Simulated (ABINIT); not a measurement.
# TlBr (Pm-3m): G0W0 with ABINIT, start to end

Aim: the G0W0 gap of TlBr (Pm-3m) on PBE, step by step.

Main program and level: ABINIT 10.8.3; PBE and many-body steps on it, plane waves.

### 1. Starting point

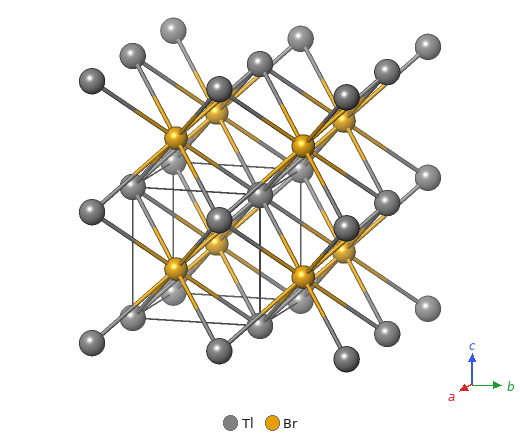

Start, viewed slightly off an axis; thallium grey, bromine orange. 2×2×2 cells are drawn. Some periodic images of atoms are drawn too.

Coordinates:

```cif
data_structure
_symmetry_space_group_name_H-M 'P 1'
_symmetry_Int_Tables_number 1
_cell_length_a 3.9800
_cell_length_b 3.9800
_cell_length_c 3.9800
_cell_angle_alpha 90.000
_cell_angle_beta 90.000
_cell_angle_gamma 90.000
_cell_volume 63.04
loop_
_atom_site_label
_atom_site_type_symbol
_atom_site_fract_x
_atom_site_fract_y
_atom_site_fract_z
_atom_site_occupancy
Tl1 Tl 0.00000 0.00000 0.00000 1
Br2 Br 0.50000 0.50000 0.50000 1
```

The cell and positions come from the Crystallography Open Database and are kept as given unless a step says otherwise. Spin-orbit coupling is left out unless a step names it.

### 2. Ground state

This step: ABINIT 10.8.3; DFT, PBE, plane waves, norm-conserving pseudopotentials.

The ground-state density comes first.

The input, run.abi:

```
acell 3*1.0 Angstrom
rprim 
  3.980000000000 0.000000000000 0.000000000000
  0.000000000000 3.980000000000 0.000000000000
  0.000000000000 0.000000000000 3.980000000000
ntypat 2
znucl 81 35
natom 2
typat 1 2
xred 
  0.000000000000 0.000000000000 0.000000000000
  0.500000000000 0.500000000000 0.500000000000
pp_dirpath "pseudos"
pseudos "Tl.upf, Br.upf"
ecut 34
ngkpt 6 6 6
nshiftk 1
shiftk 0 0 0
kptopt 1
chksymbreak 0
nband 24
occopt 1
tolvrs 1e-10
nstep 60
prtwf 0
optforces 0
optstress 0
indata_prefix "in"
outdata_prefix "out"
tmpdata_prefix "tmp"
```

Run with:

```
$ OMP_NUM_THREADS=1 mpirun -n 8 abinit run.abi > log
```

Numbers of over 12 decimals in the logs are rounded to 6 here.

Log:

```text
.Version 10.8.3 of ABINIT. v10.8.2 released Aug 2026.

 Symmetries : space group Pm -3 m (#221); Bravais cP (primitive cubic)
================================================================================
 Values of the parameters that define the memory need of the present run
     intxc =       0    ionmov =       0      iscf =       7    lmnmax =       7
     lnmax =       7     mgfft =      40  mpssoang =       4    mqgrid =    3001
     natom =       2  nloc_mem =       1    nspden =       1   nspinor =       1
    nsppol =       1      nsym =      48    n1xccc =    2501    ntypat =       2
    occopt =       1   xclevel =       2
-    mband =          24        mffmem =           1         mkmem =           3
       mpw =        4052          nfft =       64000          nkpt =          20
================================================================================
  Rough estimation (10% accuracy) of disk space for files :
================================================================================

--------------------------------------------------------------------------------
------------- Echo of variables that govern the present computation ------------
--------------------------------------------------------------------------------
 -outvars: echo values of preprocessed input variables --------
            acell      1.8897261259E+00  1.8897261259E+00  1.8897261259E+00 Bohr

      chksymbreak           0
             ecut      3.40000000E+01 Hartree
-          fftalg         312

              ixc     -101130
              kpt      0.00000000E+00  0.00000000E+00  0.00000000E+00
                       1.66666667E-01  0.00000000E+00  0.00000000E+00
                       3.33333333E-01  0.00000000E+00  0.00000000E+00
                       5.00000000E-01  0.00000000E+00  0.00000000E+00
                       1.66666667E-01  1.66666667E-01  0.00000000E+00
                       3.33333333E-01  1.66666667E-01  0.00000000E+00
                       5.00000000E-01  1.66666667E-01  0.00000000E+00
                       3.33333333E-01  3.33333333E-01  0.00000000E+00
                       5.00000000E-01  3.33333333E-01  0.00000000E+00
   [... 9 further rows ...]
                       5.00000000E-01  5.00000000E-01  3.33333333E-01
                       5.00000000E-01  5.00000000E-01  5.00000000E-01
         kptrlatt        6    0    0      0    6    0      0    0    6
          kptrlen      4.51266599E+01
P           mkmem           3
            natom           2
            nband          24
            ngfft          40      40      40
             nkpt          20
            nstep          60
             nsym          48
           ntypat           2
              occ      2.000000  2.000000  2.000000  2.000000  2.000000  2.000000
                       2.000000  2.000000  2.000000  2.000000  2.000000  2.000000
                       2.000000  2.000000  2.000000  2.000000  2.000000  2.000000
                       2.000000  0.000000  0.000000  0.000000  0.000000  0.000000
        optforces           0
        optstress           0
            prtwf           0
            rprim      3.9800000000E+00  0.0000000000E+00  0.0000000000E+00
[...]
spgroup         221

           tolvrs      1.00000000E-10

             xred      0.0000000000E+00  0.0000000000E+00  0.0000000000E+00
[...]
znucl       81.00000   35.00000

================================================================================

 chkinp: Checking input parameters for consistency.

================================================================================
== DATASET  1 ==================================================================
-   mpi_nproc: 8, omp_nthreads: 1 (-1 if OMP is not activated)

--- !DatasetInfo
iteration_state: {dtset: 1, }
dimensions: {natom: 2, nkpt: 20, mband: 24, nsppol: 1, nspinor: 1, nspden: 1, mpw: 4052, }
cutoff_energies: {ecut:  34.0, pawecutdg:  -1.0, }
electrons: {nelect:   3.80000000E+01, charge:   0.00000000E+00, occopt:   1.00000000E+00, tsmear:   1.00000000E-02, }

 Real(R)+Recip(G) space primitive vectors, cartesian coordinates (Bohr,Bohr^-1):
 R(1)=  7.5211100  0.0000000  0.0000000  G(1)=  0.1329591  0.0000000  0.0000000
 R(2)=  0.0000000  7.5211100  0.0000000  G(2)=  0.0000000  0.1329591  0.0000000
 R(3)=  0.0000000  0.0000000  7.5211100  G(3)=  0.0000000  0.0000000  0.1329591
 Unit cell volume ucvol=  4.2544735E+02 bohr^3
 Angles (23,13,12)=  9.00000000E+01  9.00000000E+01  9.00000000E+01 degrees

 getcut: wavevector=  0.0000  0.0000  0.0000  ngfft=  40  40  40
         ecut(hartree)=     34.000   => boxcut(ratio)=   2.02616

--- Pseudopotential description ------------------------------------------------
- Tl Generated using ONCVPSP code by D. R. Hamann
- 81.00000  21.00000  220201                  znucl, zion, pspdat
12 -101130 3 -1 2026                          pspcod,pspxc,lmax,lloc,mmax
     nproj     2     2     2     1
  pspatm : epsatm=   25.91746799
         --- l  ekb(1:nproj) -->
[...]
3    7.670230
 pspatm: atomic psp has been read  and splines computed

- Br Generated using ONCVPSP code by D. R. Hamann
- 35.00000  17.00000  171031                  znucl, zion, pspdat
12 -101130 2 -1 1098                          pspcod,pspxc,lmax,lloc,mmax
     nproj     2     2     2     0
  pspatm : epsatm=   32.00824270
         --- l  ekb(1:nproj) -->
[...]
2   -9.090900   -4.055053
 pspatm: atomic psp has been read  and splines computed

   2.20117701E+03                                ecore*ucvol(ha*bohr**3)
--------------------------------------------------------------------------------

_setup2: Arith. and geom. avg. npw (full set) are    4029.292    4029.272

================================================================================

--- !BeginCycle
iteration_state: {dtset: 1, }
solver: {iscf: 7, nstep: 60, nline: 4, wfoptalg: 0, }
tolerances: {tolvrs: 1.00E-10, }

     iter   Etot(hartree)      deltaE(h)  residm     vres2
 ETOT  1  -326.29565021150    -3.263E+02 2.630E-01 9.633E+01
 ETOT  2  -326.49110814108    -1.955E-01 1.140E-02 8.344E+00
 ETOT  3  -326.49341046282    -2.302E-03 1.004E-03 2.155E-01
 ETOT  4  -326.49345603919    -4.558E-05 1.602E-03 8.047E-02
 ETOT  5  -326.49346659537    -1.056E-05 3.218E-04 1.979E-03
 ETOT  6  -326.49346737207    -7.767E-07 5.520E-04 8.226E-05
 ETOT  7  -326.49346738454    -1.247E-08 1.319E-04 8.915E-07
 ETOT  8  -326.49346738471    -1.643E-10 4.111E-04 1.951E-08
 ETOT  9  -326.49346738471    -3.638E-12 1.088E-04 9.113E-10
 ETOT 10  -326.49346738471     2.444E-12 2.340E-04 1.681E-11

 At SCF step   10       vres2   =  1.68E-11 < tolvrs=  1.00E-10 =>converged.

--- !ResultsGS
iteration_state: {dtset: 1, }
comment   : Summary of ground state results
lattice_vectors:
- [  7.5211100,   0.0000000,   0.0000000, ]
- [  0.0000000,   7.5211100,   0.0000000, ]
- [  0.0000000,   0.0000000,   7.5211100, ]
lattice_lengths: [   7.52111,    7.52111,    7.52111, ]
lattice_angles: [ 90.000,  90.000,  90.000, ] # degrees, (23, 13, 12)
lattice_volume:   4.2544735E+02
convergence: {deltae:  2.444E-12, res2:  1.681E-11, residm:  2.340E-04, diffor:  0.000E+00, }
etotal    :  -3.26493467E+02
entropy   :   0.00000000E+00
fermie    :   1.40602578E-01
cartesian_stress_tensor: null
pressure_GPa: null
xred      :
- [  0.0000E+00,   0.0000E+00,   0.0000E+00, Tl]
- [  5.0000E-01,   5.0000E-01,   5.0000E-01, Br]
cartesian_forces: null
force_length_stats: {min: null, max: null, mean: null, }

 Integrated electronic density in atomic spheres:
 ------------------------------------------------
 Atom  Sphere_radius  Integrated_density
    1        2.00000         17.33463539
    2        2.00000         14.19170026
================================================================================

 ----iterations are completed or convergence reached----

 Mean square residual over all n,k,spin=   87.046E-08; max=  23.395E-05
 reduced coordinates (array xred) for    2 atoms
       0.000000000000      0.000000000000      0.000000000000
       0.500000000000      0.500000000000      0.500000000000
 rms dE/dt=  0.0000E+00; max dE/dt=  0.0000E+00; dE/dt below (all hartree)
    1       0.000000000000      0.000000000000      0.000000000000
    2       0.000000000000      0.000000000000      0.000000000000

 cartesian coordinates (angstrom) at end:
    1      0.000000     0.000000     0.000000
    2      1.990000     1.990000     1.990000
 length scales=  1.889726125908  1.889726125908  1.889726125908 bohr
              =  1.000000000000  1.000000000000  1.000000000000 angstroms
 prteigrs : about to open file out_EIG
 Fermi (or HOMO) energy (hartree) =   0.14060   Average Vxc (hartree)=  -0.34822
 Eigenvalues (hartree) for nkpt=  20  k points:
 kpt#   1, nband= 24, wtk=  0.00463, kpt=  0.0000  0.0000  0.0000 (reduced coord)
  -4.46988   -2.45276   -2.45276   -2.45276   -2.04517   -2.04517   -2.04517   -2.04516
  -2.04516   -0.36422   -0.23094   -0.23094   -0.22448   -0.22448   -0.22448   -0.03016
   0.09279    0.09279    0.09279    0.39857    0.39857    0.40627    0.40627    0.40627
 prteigrs : prtvol=0 or 1, do not print more k-points.

--- !EnergyTerms
iteration_state     : {dtset: 1, }
comment             : Components of total free energy in Hartree
kinetic             :  1.32442376936394E+02
hartree             :  9.21343225457668E+01
xc                  : -5.66693693132428E+01
Ewald energy        : -1.75759259554774E+02
psp_core            :  5.17379419602164E+00
local_psp           : -2.81665086809098E+02
non_local_psp       : -4.21502453857751E+01
total_energy        : -3.26493467384707E+02
total_energy_eV     : -8.88433984779487E+03
band_energy         : -4.66096688406452E+01

== END DATASET(S) ==============================================================
================================================================================

 -outvars: echo values of variables after computation  --------
           etotal     -3.2649346738E+02
            nband          24
             nkpt          20
          spgroup         221
 [... the other variables as echoed above ...]

 Calculation completed.
```

The job ended after 8.2 s (8 MPI ranks of Intel Xeon 6975P-C (Granite Rapids), shared host; peak memory 0.68 GiB).

This step gave:

```yaml
total_energy: -8884.3398 eV
gap: 1.863 eV
k_of_the_valence_top: 0.5, 0, 0
k_of_the_conduction_bottom: 0.5, 0, 0
least_direct_gap: 1.863 eV
```

The gap is direct, at (0.500, 0.000, 0.000).

(Continued in part 2 of 3.)

[Paths, hosts, dates, memory and timing lines, banners, echoed tables and standing remarks are left out of the program output.]

[Logs are printed without paths, hosts, clocks, repeated set-up lines and the standing remarks that a program may print on its own settings, such as how far it seeks lower states.]

[Runs of the session that timed out or met a known fault of the program may be left out.]

[Hosts, paths, dates, database ids (printed as entryN), source tags and the programs' standing remarks are cut or masked in the printed files.]

[G0W0 gaps are taken among the corrected bands and points alone; a level outside them can change the order at an edge.]

[Where the unnamed code stands beside ABINIT at settings called matched, ABINIT's density can come from a denser mesh and the files from another edition; pairs whose starting gaps differed by over 0.03 eV were left out, so agreement reads better than it is.]
